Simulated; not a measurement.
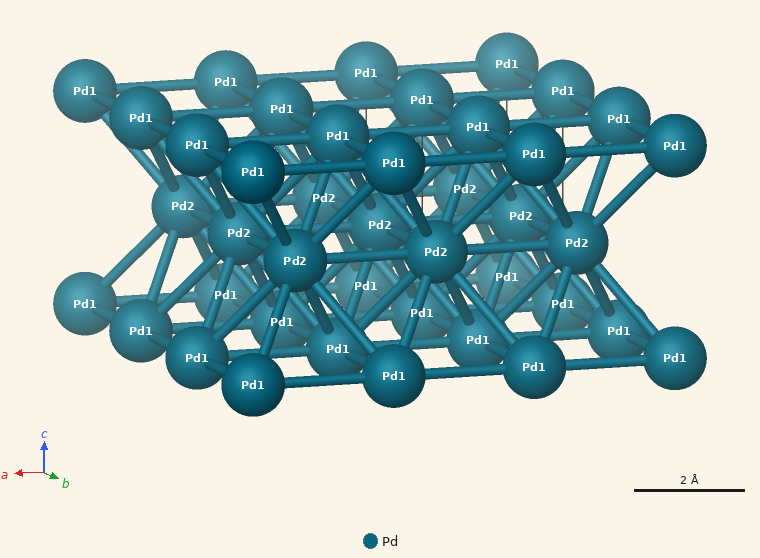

Figure 1. The input geometry (ball-and-stick view of the reduced cell, repeated 3 × 3 × 1, seen at an oblique angle; atoms are numbered from 1 in the order of the input).

**Single-point calculation, with input and output: Pd**

- system: Pd (2 atoms in the cell)
- method: DFT LDA, scalar-relativistic, plane waves, PAW, no spin polarisation

The structure derives from a Materials Project entry. It belongs to a series of runs on one base structure; here: band edges of the strained film's bulk. Figures and captions count atoms from 1; the log counts them from 0 in places.

Input
```yaml
crystal:
  lattice:
    - [3.9621891203, 0.0, -1.0e-10]
    - [0.0, 3.9621891203, 0.0]
    - [-1.9810945601, 0.0, 1.8239557919]
  atoms:
    - { symbol: Pd, position: [0.0, 0.0, 0.0] }
    - { symbol: Pd, position: [0.5, 0.5, 0.0] }
basis:
  ecutwfc: 420
kpoints:
  mp_grid: { grid: [9, 9, 18] }
hamiltonian:
  xc: lda
scf:
  occupations: { method: gaussian, width: 0.1 }
output:
  forces: true
  stress: true
  eigenvalues: true
```

Machine: 4 threads of Arm Neoverse V1, 24 GiB of memory available, shared host.

Command:
```bash
dft run input.yaml --threads 4 --pin off --max-ram 8192MiB --backend cpu --events-out ev --progress --plain --runs-dir out
```

Output
```
Engine: dft, aarch64-unknown-linux-gnu
Pseudopotentials: kind: paw
Pseudopotential: Pd, paw, valence charge 18, recommended cutoff 420 eV (normal), Pd.paw
Functional definition: SPW92
  exchange = slater_x
  correlation = pw_c
Crystal: 2 atoms, lattice volume = 28.634 Å³
Basis set: ecut = 420 eV, 549 PW (Γ)
Bands: 22, of which v1, the nominal top of the filled ones, is band 18 counted from 1 (17 counted from 0)
Symmetry: 16 space group operations
Space group: I4/mmm (ITA 139), of the structure as read, at distance tolerance 3.1e-5 Å
k-points: 250 of 1458
Non-local potential: Pd, projectors of the file, l = 0: 2, l = 1: 2, l = 2: 2, l = 3: 1
PAW form: soft (Blöchl's): semilocal exchange-correlation on the pseudo side does not see the compensation charge
PAW frozen core: Pd, regenerated for the run's functional, and the local potential with it (the file was generated under x = pbe(κ = 0.804, μ = 0.2195149727645171), c = pbe(β = 0.06672455060314922))
PAW one-centre angular grid: Pd, 590 points (default); XC on 64 Gauss nodes
Initial density: superposition of atomic densities (neutral atoms: chi_scale 0, normalization atom), corrected by the library's trained network
Initial wavefunctions: pseudopotential atomic-orbital guess
Functional: x = slater, c = lda
SCF iter   1: F=—  HF=-13689.170311 eV  |F-HF|=—  |Δ(HF+E_count)|=         —  Δρ=1.16e-2  dr2=2.84e-2  ethr=1.77e-3  ⟨swp⟩=5.0  Hψ=24692  notcnv=0
preconditioner: auto → Kerker (q_TF=auto, 2.834 Å⁻¹)  [metal: Δε(μ)=0.003 eV  Ē_g=9.546 eV  σ=0.100 eV  W_gap=0.02  n_scr=14 (ndim 8)  ℏωp=31.0 eV  f_vac=0.000  D(μ)=3.86/eV (n_scr^D=50)]
SCF iter   2: F=—  HF=-13689.163722 eV  |F-HF|=—  |Δ(HF+E_count)|=   6.59e-3  Δρ=4.83e-3  dr2=4.33e-3  ethr=7.89e-5  ⟨swp⟩=1.1  Hψ=7665  notcnv=0
SCF iter   3: F=—  HF=-13689.162435 eV  |F-HF|=—  |Δ(HF+E_count)|=   1.29e-3  Δρ=7.73e-4  dr2=7.70e-5  ethr=1.20e-5  ⟨swp⟩=2.0  Hψ=7190  notcnv=0
SCF iter   4: F=—  HF=-13689.162407 eV  |F-HF|=—  |Δ(HF+E_count)|=   2.79e-5  Δρ=9.71e-5  dr2=1.13e-6  ethr=2.14e-7  ⟨swp⟩=2.0  Hψ=7344  notcnv=0
iter 5 did not close the SCF: its close was put off for the readings that it lacked (scf_convergence_deferred on its scf_iter line)
SCF iter   5: F=-13689.162407 eV  HF=-13689.162407 eV  |F-HF|=4.94e-9  |Δ(HF+E_count)|=   7.35e-8  Δρ=1.38e-5  dr2=3.91e-8  ethr=3.14e-9  ⟨swp⟩=2.6  Hψ=10011  notcnv=0
SCF iter   6: F=-13689.162407 eV  HF=-13689.162407 eV  |F-HF|=9.09e-10  |Δ(HF+E_count)|=  4.37e-10  Δρ=3.77e-6  dr2=3.29e-9  ethr=1.09e-10  ⟨swp⟩=2.1  Hψ=16174  notcnv=0
SCF 1 converged in 6 iterations: F = -13689.162407 eV  dr2 = 3.29e-9
  greatest PAW one-centre occupation: 0.998 electrons in one spin orbital (limit 2), on the Pd atom at site 1 (counted from 0), in its partial waves of l = 0
SCF converged after 6 iterations
Free energy (F): -13689.162407 eV
Harris-Foulkes:  -13689.162407 eV  (|F-HF|=9.09e-10)
Internal energy: -13689.143080 eV  (E = F + TS)
E sigma→0 (E₀):  -13689.152743 eV
Entropy (-TS):   -0.019327 eV (-9.663 meV/atom)
Fermi energy:    20.259275 eV
--- Per-component energies (eV) ---
  E_band       = -259.193666
  E_kinetic    = 1028.206199
  E_local      = -3421.442959  (includes V_loc(G=0)·N_el)
  E_nonlocal   = 445.601575
  E_hartree    = 1387.799039
  E_xc         = -336.088582
  E_vxc        = -423.616301  (∫ρ·V_xc dr)
  E_paw        = -7245.434619  (= ΣΔE_a)
  E_vpaw       = -663.541504  (= ΣTr[D̂ρ^β])
  E_aug_tail   = 0.000458  (compensation charges beyond the density's cutoff)
  E_ewald      = -5549.145658
  E_core_change = 1.361468  (= ΣΔE_core)
  E_smearing   = -0.019327  (= −TS)
  E_closure    = -0.000000  (closes the sum)
  Σ components = -13689.162407   (vs F -13689.162407, Δ=0.00e0)
--- Forces (eV/Å), atoms counted from 1 ---
  atom   1  Pd     0.00000000    -0.00000000     0.00000000
  atom   2  Pd    -0.00000000     0.00000000     0.00000000
  max |Σ_I F_I| component: 1.51e-29 eV/Å
--- Stress (GPa, compression-positive) ---
       -3.479155      -0.000000       0.000000
       -0.000000      -3.479154      -0.000000
        0.000000      -0.000000      -0.009362
  P = ⅓ Tr σ = -2.3226 GPa (-23.226 kbar)
--- Band table (eV; the first three rows and the last of 250) ---
  k-point 0: bands = ["-63.8070", "-63.7286", "-29.7650", "-29.5370", "-29.4387", "-29.3469", "-29.3277", "-29.3277", "12.7701", "14.5869", "14.9282", "17.0426", "17.0426", "17.8048", "18.5448", "19.3533", "20.1925", "20.3059", "20.8139", "22.9767", "30.4845", "33.7532"]
  k-point 1: bands = ["-63.8041", "-63.7286", "-29.7553", "-29.5379", "-29.4486", "-29.3615", "-29.3344", "-29.3344", "12.9427", "14.7051", "15.0126", "17.1124", "17.1124", "17.6941", "18.5906", "19.2707", "20.0908", "20.1275", "20.3066", "23.7849", "30.4429", "33.4972"]
  k-point 2: bands = ["-63.7955", "-63.7285", "-29.7272", "-29.5402", "-29.4773", "-29.4032", "-29.3536", "-29.3536", "13.4405", "15.0340", "15.2661", "17.3212", "17.3212", "17.3860", "18.7241", "19.0163", "19.0442", "19.7986", "20.3082", "25.2544", "30.3329", "32.7510"]
  k-point 249: bands = ["-63.7521", "-63.7427", "-29.6257", "-29.5978", "-29.5544", "-29.5165", "-29.4244", "-29.4044", "15.9168", "16.2138", "16.7109", "16.7354", "16.8266", "17.2436", "18.0938", "18.3388", "18.4458", "18.8676", "21.3613", "22.2557", "34.0193", "34.1992"]
```

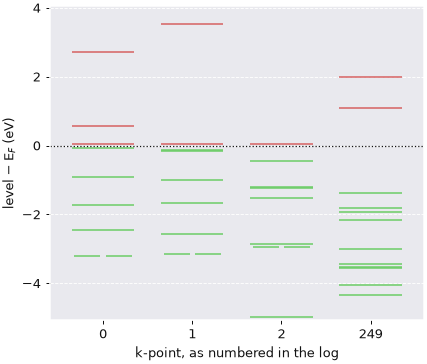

Figure 2. Kohn–Sham levels near the Fermi level (dotted) at the few k-points that the log prints; levels within 0.02 eV of each other stand side by side. The system is metallic on the full mesh.

Results in brief

- outcome: converged
- space group (tolerance 0.01 Å): I4/mmm (139)
- electrons treated: 36
- free energy: −13689.1624 eV
- Fermi energy: 20.259 eV
- gap on the k-point mesh: none (metallic)
- pressure: −2.32 GPa
- largest force (length of the vector): under 0.001 eV/Å
- wall time: 3 s (CPU time 9.2 s)
- peak memory: 0.39 GiB
